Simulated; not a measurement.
## CO₂: geometry relaxation (part 1 of 2)

System: CO₂ (P4₁2₁2, 12 atoms in the cell).
Method: DFT, r2SCAN, plane-wave PAW, default files, scalar-relativistic, no spin polarisation.

The structure derives from a Materials Project entry. It belongs to a series of runs on one base structure; here: functional r2SCAN, ions relaxed at fixed cell. Figures and captions count atoms from 1; the log counts them from 0 in places.

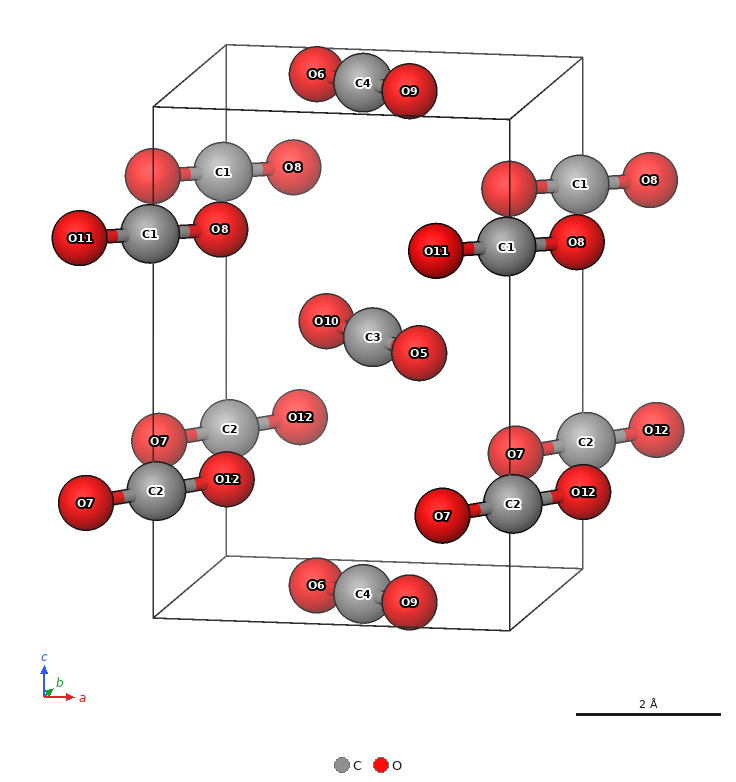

**Figure 1.** The input geometry (ball-and-stick view of the cell of the calculation, seen slightly off an axis; atoms are numbered from 1 in the order of the input).

Input file
```yaml
crystal:
  lattice:
    - [5.069311, 0.0, 0.0]
    - [0.0, 5.069311, 0.0]
    - [0.0, 0.0, 7.232025]
  atoms:
    - { symbol: C, position: [0.988792, 0.011208, 0.75] }
    - { symbol: C, position: [0.011208, 0.988792, 0.25] }
    - { symbol: C, position: [0.511208, 0.511208, 0.5] }
    - { symbol: C, position: [0.488792, 0.488792, 0.0] }
    - { symbol: O, position: [0.674986, 0.347607, 0.492671] }
    - { symbol: O, position: [0.325014, 0.652393, 0.992671] }
    - { symbol: O, position: [0.847607, 0.825014, 0.242671] }
    - { symbol: O, position: [0.152393, 0.174986, 0.742671] }
    - { symbol: O, position: [0.652393, 0.325014, 0.007329] }
    - { symbol: O, position: [0.347607, 0.674986, 0.507329] }
    - { symbol: O, position: [0.825014, 0.847607, 0.757329] }
    - { symbol: O, position: [0.174986, 0.152393, 0.257329] }
kpoints:
  mp_grid: { grid: [5, 5, 4] }
scf:
  occupations: { method: fermi_dirac, width: 0.01 }
hamiltonian:
  xc: r2scan
  pseudopotentials: { kind: paw }
output:
  forces: true
  stress: true
  populations: true
  efg: { quadrupole_moments_barn: { O: -0.02558 }, contact_densities: true }
relax:
  f_tol: 0.02
  max_steps: 60
```

Launch command:
```bash
dft run input.yaml --threads 1 --pin off --max-ram 3072MiB --backend cpu --events-out ev --progress --plain --runs-dir out
```

What the program printed
```
Warning: output.stress: scf.convergence.dr2_threshold = 1e-7 eV (the SCF's general default) is looser than the 1.2e-9 eV advised for a printed stress (1e-10 eV for each atom of the cell: 12). What an SCF threshold leaves in a stress goes as its square root, and in the free energy as the threshold itself, and one threshold admits the most on a small cell: of the crystals measured, under no hybrid functional and no lock of the moments, on runs that ended without the residual-converged pass, on stresses that held no estimate of that error, the worst erred by over 100 MPa in a component at 1e-7 eV an atom and by under 5 at 1e-10. Every solve of this run answers to scf.convergence.dr2_threshold, and the tensor of one is reported: a single SCF on the reported geometry and on this run's grids (its basis.xc_grid and basis.ecutrho_ratio typed), with scf.convergence.dr2_threshold at 1.2e-9 eV or tighter, prints it and tightens no other solve. Else set scf.convergence.dr2_threshold to 1.2e-9 eV or tighter. The threshold is an SCF's pass mark: one that does not reach it within its budget of iterations ends unconverged, or closes short of it on a stop that the run arms, and scf.convergence.dr2_threshold's page says what that costs each kind of run
Engine: dft, aarch64-unknown-linux-gnu
Pseudopotentials: kind: paw
Pseudopotential: C, paw, valence charge 4, recommended cutoff 500 eV (meta_gga), C.paw
Pseudopotential: O, paw, valence charge 6, recommended cutoff 500 eV (meta_gga), O.paw
Functional definition: r2SCAN
  parameter k0 = 0.174
  parameter k1 = 0.065
  parameter a1 = 4.9479
  exchange = r2scan_x(k0 = k0, k1 = k1, a1 = a1)
  correlation = r2scan_c
Crystal: 12 atoms, lattice volume = 185.848 Å³
Basis set: ecut = 500 eV, 4727 PW (Γ), exchange–correlation on 160×160×216 points (64 copies of the dense FFT grid, shifted against one another)
Bands: 44, of which v1, the nominal top of the filled ones, is band 32 counted from 1 (31 counted from 0)
Symmetry: 8 space group operations
Space group: P41212 (ITA 92), of the structure as read, at distance tolerance 5.7e-5 Å
k-points: 18 of 100 (time reversal used)
Non-local potential: C, projectors of the file, l = 0: 2, l = 1: 2, l = 2: 1
Non-local potential: O, projectors of the file, l = 0: 2, l = 1: 2, l = 2: 1
PAW form: soft (Blöchl's): semilocal exchange-correlation on the pseudo side does not see the compensation charge
PAW frozen core: C, regenerated for the run's functional (the file was generated under x = pbe(κ = 0.804, μ = 0.2195149727645171), c = pbe(β = 0.06672455060314922))
PAW frozen core: O, regenerated for the run's functional (the file was generated under x = pbe(κ = 0.804, μ = 0.2195149727645171), c = pbe(β = 0.06672455060314922))
PAW one-centre angular grid: C, 302 points (default); XC on 239 of its mesh's 2573 points in the sphere
PAW one-centre angular grid: O, 302 points (default); XC on 160 Gauss nodes
Initial density: superposition of atomic densities (neutral atoms: chi_scale 0, normalization atom), corrected by the library's trained network
Initial wavefunctions: pseudopotential atomic-orbital guess
Functional: x = r2scan, c = r2scan; τ floored in thin density (d = 2e-4 eV/Å³)
SCF iter   1: F=—  HF=-5550.588635 eV  |F-HF|=—  |Δ(HF+E_count)|=         —  Δρ=1.01e-2  dr2=1.55e-1  dr2_τ=1.86e0  ethr=1.77e-3  ⟨swp⟩=5.8  Hψ=3532  notcnv=0  defer=8
preconditioner: auto → Resta (q_TF=auto, 2.284 Å⁻¹)  ε∞=2.7  [insulator: Δε(μ)=7.132 eV  Ē_g=16.915 eV  σ=0.010 eV  W_gap=1.00  n_scr=36 (ndim 8)  ℏωp=21.8 eV  f_vac=0.216  D(μ)=0.00/eV (n_scr^D=0)  ε∞_Penn≈2.7]
SCF iter   2: F=—  HF=-5550.650267 eV  |F-HF|=—  |Δ(HF+E_count)|=   6.16e-2  Δρ=4.93e-3  dr2=1.49e-2  dr2_τ=7.15e-3  ethr=2.43e-4  ⟨swp⟩=2.0  Hψ=1581  notcnv=0  defer=75
SCF iter   3: F=—  HF=-5550.643884 eV  |F-HF|=—  |Δ(HF+E_count)|=   6.38e-3  Δρ=1.83e-3  dr2=3.12e-3  dr2_τ=4.12e-4  ethr=2.34e-5  ⟨swp⟩=2.1  Hψ=1292  notcnv=0  defer=75
SCF iter   4: F=—  HF=-5550.642646 eV  |F-HF|=—  |Δ(HF+E_count)|=   1.24e-3  Δρ=3.39e-4  dr2=1.50e-4  dr2_τ=1.49e-5  ethr=4.88e-6  ⟨swp⟩=2.0  Hψ=1417  notcnv=0  defer=75
iter 5 did not close the SCF: its close was put off for the readings that it lacked (scf_convergence_deferred on its scf_iter line)
SCF iter   5: F=-5550.642736 eV  HF=-5550.642729 eV  |F-HF|=7.20e-6  |Δ(HF+E_count)|=   8.27e-5  Δρ=5.98e-5  dr2=9.17e-6  dr2_τ=1.11e-6  ethr=2.35e-7  ⟨swp⟩=2.7  Hψ=1337  notcnv=0  defer=75
SCF iter   6: F=-5550.642737 eV  HF=-5550.642736 eV  |F-HF|=7.12e-7  |Δ(HF+E_count)|=   7.42e-6  Δρ=1.76e-5  dr2=5.57e-7  dr2_τ=2.73e-8  ethr=1.43e-8  ⟨swp⟩=2.1  Hψ=2815  notcnv=0
SCF 1 converged in 6 iterations: F = -5550.642737 eV  dr2 = 5.57e-7
  greatest PAW one-centre occupation: 0.889 electrons in one spin orbital (limit 2), on the O atom at site 11 (counted from 0), in its partial waves of l = 0
relax step   1: F+E_penalty+E_count = -5550.64273713 eV  Δ(F+E_penalty+E_count) = +0.000e0 eV  max|allowed force component| = 1.073e0 eV/Å  Δτ_max = 0.0000 Å  (6 SCF iters, dr2 threshold 1.00e-5 eV, accepted)
Initial density: handed on by an earlier stage of this run
Initial wavefunctions: those handed on with the density
iter 1 solved again at ethr=1.29e-3 eV; its pass at ethr=3.10e-3 eV (dr2=8.25e-1 eV) is discarded
SCF iter   1: F=—  HF=-5550.604875 eV  |F-HF|=—  |Δ(HF+E_count)|=         —  Δρ=2.99e-2  dr2=8.36e-1  dr2_τ=9.55e0  ethr=1.29e-3  ⟨swp⟩=1.0  Hψ=3701  notcnv=0  defer=65
preconditioner: auto → Resta (q_TF=auto, 2.284 Å⁻¹)  ε∞=2.6  [insulator: Δε(μ)=6.874 eV  Ē_g=16.972 eV  σ=0.010 eV  W_gap=1.00  n_scr=36 (ndim 8)  ℏωp=21.8 eV  f_vac=0.229  D(μ)=0.00/eV (n_scr^D=0)  ε∞_Penn≈2.6]
SCF iter   2: F=—  HF=-5550.724046 eV  |F-HF|=—  |Δ(HF+E_count)|=   1.19e-1  Δρ=1.40e-2  dr2=1.31e-1  dr2_τ=1.51e-2  ethr=1.29e-3  ⟨swp⟩=3.2  Hψ=1590  notcnv=0  defer=65
SCF iter   3: F=—  HF=-5550.734830 eV  |F-HF|=—  |Δ(HF+E_count)|=   1.08e-2  Δρ=3.81e-3  dr2=1.42e-2  dr2_τ=2.34e-3  ethr=2.05e-4  ⟨swp⟩=3.2  Hψ=1380  notcnv=0  defer=74
SCF iter   4: F=—  HF=-5550.736149 eV  |F-HF|=—  |Δ(HF+E_count)|=   1.32e-3  Δρ=1.25e-3  dr2=1.62e-3  dr2_τ=3.34e-4  ethr=2.21e-5  ⟨swp⟩=2.1  Hψ=1487  notcnv=0  defer=74
SCF iter   5: F=—  HF=-5550.736774 eV  |F-HF|=—  |Δ(HF+E_count)|=   6.25e-4  Δρ=2.48e-4  dr2=1.56e-4  dr2_τ=1.12e-5  ethr=2.53e-6  ⟨swp⟩=2.2  Hψ=1398  notcnv=0  defer=74
SCF iter   6: F=-5550.736862 eV  HF=-5550.736856 eV  |F-HF|=5.17e-6  |Δ(HF+E_count)|=   8.27e-5  Δρ=5.20e-5  dr2=6.97e-6  dr2_τ=3.79e-7  ethr=1.12e-7  ⟨swp⟩=3.0  Hψ=3196  notcnv=0
SCF 2 converged in 6 iterations: F = -5550.736862 eV  dr2 = 6.97e-6
  greatest PAW one-centre occupation: 0.890 electrons in one spin orbital (limit 2), on the O atom at site 10 (counted from 0), in its partial waves of l = 0
relax step   2: F+E_penalty+E_count = -5550.73686150 eV  Δ(F+E_penalty+E_count) = -9.412e-2 eV  max|allowed force component| = 2.263e-1 eV/Å  Δτ_max = 0.1544 Å  (6 SCF iters, dr2 threshold 7.19e-5 eV, accepted)
SCF iter   1: F=—  HF=-5550.600365 eV  |F-HF|=—  |Δ(HF+E_count)|=         —  Δρ=1.34e-2  dr2=1.47e-1  dr2_τ=1.84e0  ethr=2.48e-3  ⟨swp⟩=3.8  Hψ=2220  notcnv=0  defer=77
preconditioner: auto → Resta (q_TF=auto, 2.284 Å⁻¹)  ε∞=2.6  [insulator: Δε(μ)=7.102 eV  Ē_g=17.130 eV  σ=0.010 eV  W_gap=1.00  n_scr=36 (ndim 8)  ℏωp=21.8 eV  f_vac=0.225  D(μ)=0.00/eV (n_scr^D=0)  ε∞_Penn≈2.6]
SCF iter   2: F=—  HF=-5550.745467 eV  |F-HF|=—  |Δ(HF+E_count)|=   1.45e-1  Δρ=6.57e-3  dr2=3.19e-2  dr2_τ=2.91e-3  ethr=2.30e-4  ⟨swp⟩=2.9  Hψ=1736  notcnv=0  defer=79
SCF iter   3: F=—  HF=-5550.747347 eV  |F-HF|=—  |Δ(HF+E_count)|=   1.88e-3  Δρ=2.58e-3  dr2=7.89e-3  dr2_τ=1.57e-3  ethr=4.98e-5  ⟨swp⟩=3.4  Hψ=1428  notcnv=0  defer=79
SCF iter   4: F=—  HF=-5550.745909 eV  |F-HF|=—  |Δ(HF+E_count)|=   1.44e-3  Δρ=6.42e-4  dr2=3.16e-4  dr2_τ=4.68e-5  ethr=1.23e-5  ⟨swp⟩=2.1  Hψ=1412  notcnv=0  defer=79
SCF iter   5: F=—  HF=-5550.746110 eV  |F-HF|=—  |Δ(HF+E_count)|=   2.01e-4  Δρ=1.50e-4  dr2=3.34e-5  dr2_τ=3.10e-6  ethr=4.94e-7  ⟨swp⟩=2.8  Hψ=1385  notcnv=0  defer=79
SCF iter   6: F=—  HF=-5550.746135 eV  |F-HF|=—  |Δ(HF+E_count)|=   2.53e-5  Δρ=5.24e-5  dr2=3.73e-6  dr2_τ=3.05e-7  ethr=5.21e-8  ⟨swp⟩=2.8  Hψ=1387  notcnv=0  defer=79
SCF iter   7: F=-5550.746136 eV  HF=-5550.746136 eV  |F-HF|=2.00e-8  |Δ(HF+E_count)|=   6.63e-7  Δρ=7.32e-6  dr2=9.46e-8  dr2_τ=1.66e-8  ethr=5.00e-9  ⟨swp⟩=4.0  Hψ=2456  notcnv=0
SCF 3 converged in 7 iterations: F = -5550.746136 eV  dr2 = 9.46e-8
  greatest PAW one-centre occupation: 0.890 electrons in one spin orbital (limit 2), on the O atom at site 11 (counted from 0), in its partial waves of l = 0
relax step   3: F+E_penalty+E_count = -5550.74613558 eV  Δ(F+E_penalty+E_count) = -9.274e-3 eV  max|allowed force component| = 1.447e-2 eV/Å  Δτ_max = 0.0656 Å  (7 SCF iters, dr2 threshold 3.20e-6 eV, accepted)
iter 1 solved again at ethr=1.47e-10 eV; its pass at ethr=3.10e-3 eV (dr2=9.42e-8 eV) is discarded
SCF iter   1: F=—  HF=-5550.746136 eV  |F-HF|=—  |Δ(HF+E_count)|=         —  Δρ=7.32e-6  dr2=9.44e-8  dr2_τ=1.66e-8  ethr=1.47e-10  ⟨swp⟩=1.0  Hψ=2088  notcnv=0  defer=79
preconditioner: auto → Resta (q_TF=auto, 2.284 Å⁻¹)  ε∞=2.6  [insulator: Δε(μ)=7.224 eV  Ē_g=17.173 eV  σ=0.010 eV  W_gap=1.00  n_scr=36 (ndim 8)  ℏωp=21.8 eV  f_vac=0.226  D(μ)=0.00/eV (n_scr^D=0)  ε∞_Penn≈2.6]
SCF iter   2: F=-5550.746136 eV  HF=-5550.746136 eV  |F-HF|=1.74e-8  |Δ(HF+E_count)|=   1.65e-8  Δρ=3.63e-6  dr2=2.98e-8  dr2_τ=1.56e-9  ethr=1.47e-10  ⟨swp⟩=4.0  Hψ=2312  notcnv=0
SCF 4 converged in 2 iterations: F = -5550.746136 eV  dr2 = 2.98e-8
  greatest PAW one-centre occupation: 0.890 electrons in one spin orbital (limit 2), on the O atom at site 9 (counted from 0), in its partial waves of l = 0
relax step   4: F+E_penalty+E_count = -5550.74613560 eV  Δ(F+E_penalty+E_count) = -1.387e-8 eV  max|allowed force component| = 1.437e-2 eV/Å  Δτ_max = 0.0000 Å  (2 SCF iters, accepted)
NSCF: frozen V_eff on 18 k-points
the band table was solved once a step of the walk had ended and its energy, with any forces and stress, was formed, with the checks that follow a solve (3875 applications of the Hamiltonian). They found nothing against the state; the energy, forces and stress were not computed again (output.eigenvalues in the input reference)
iter 1 solved again at ethr=4.64e-11 eV; its pass at ethr=3.10e-3 eV (dr2=2.97e-8 eV) is discarded
SCF iter   1: F=—  HF=-5550.746136 eV  |F-HF|=—  |Δ(HF+E_count)|=         —  Δρ=3.63e-6  dr2=2.98e-8  dr2_τ=1.56e-9  ethr=4.64e-11  ⟨swp⟩=1.0  Hψ=2251  notcnv=0
preconditioner: auto → Resta (q_TF=auto, 2.284 Å⁻¹)  ε∞=2.6  [insulator: Δε(μ)=7.224 eV  Ē_g=17.171 eV  σ=0.010 eV  W_gap=1.00  n_scr=36 (ndim 8)  ℏωp=21.8 eV  f_vac=0.226  D(μ)=0.00/eV (n_scr^D=0)  ε∞_Penn≈2.6]
SCF iter   2: F=-5550.746136 eV  HF=-5550.746136 eV  |F-HF|=8.72e-9  |Δ(HF+E_count)|=   1.16e-8  Δρ=2.13e-6  dr2=1.19e-8  dr2_τ=4.88e-10  ethr=4.64e-11  ⟨swp⟩=3.0  Hψ=2016  notcnv=0
SCF 5 converged in 2 iterations: F = -5550.746136 eV  dr2 = 1.19e-8
```

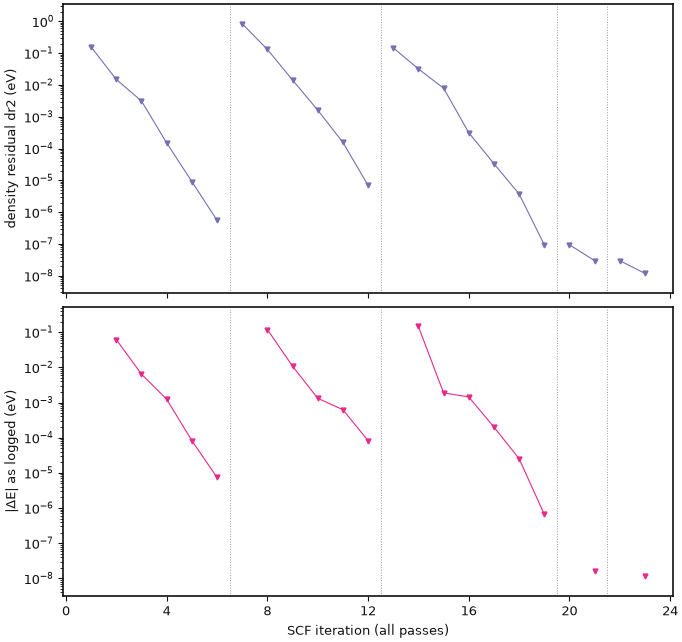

**Figure 2.** Convergence of the self-consistent field: density residual dr2 and size of the energy change against the SCF iteration. Dotted lines part the SCF passes that the log prints in full.

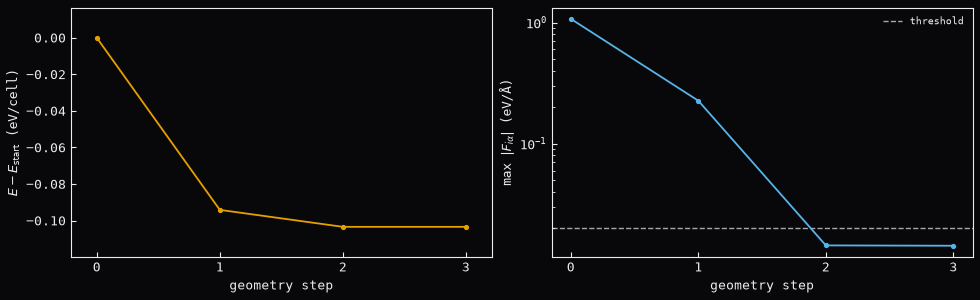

**Figure 3.** Progress of the relaxation, step by step (the first geometry is step 0 here and step 1 in the log).

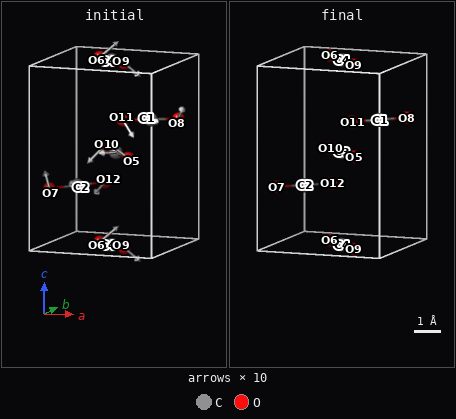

**Figure 4.** Before (left) and after (right) the relaxation, at one scale (ball-and-stick view of the cell of the calculation, seen slightly off an axis). The white arrows give the displacements, magnified 10 times. The largest moves, 0.099 Å, are those of 8 atoms (O5, O6, O7, O8 and others). Largest moves by element: O 0.099 Å, C 0.077 Å. The cell stays as it was. Among the contacts that change: C1–O11 1.175 → 1.160 Å. The space group stays P4_12_12 (No. 92). After 3 geometry steps the energy has fallen by 0.103 eV per cell of the calculation. Largest force component: 1.1 eV/Å at the start, 0.014 eV/Å at the end. (Atoms are counted from 1 in the order of the input.)

The run behind this (12 atoms in its input) needed 97 s on one thread of Arm Neoverse V2, with a peak memory of 0.8 GiB. The host was shared with other jobs. The program was a development build.
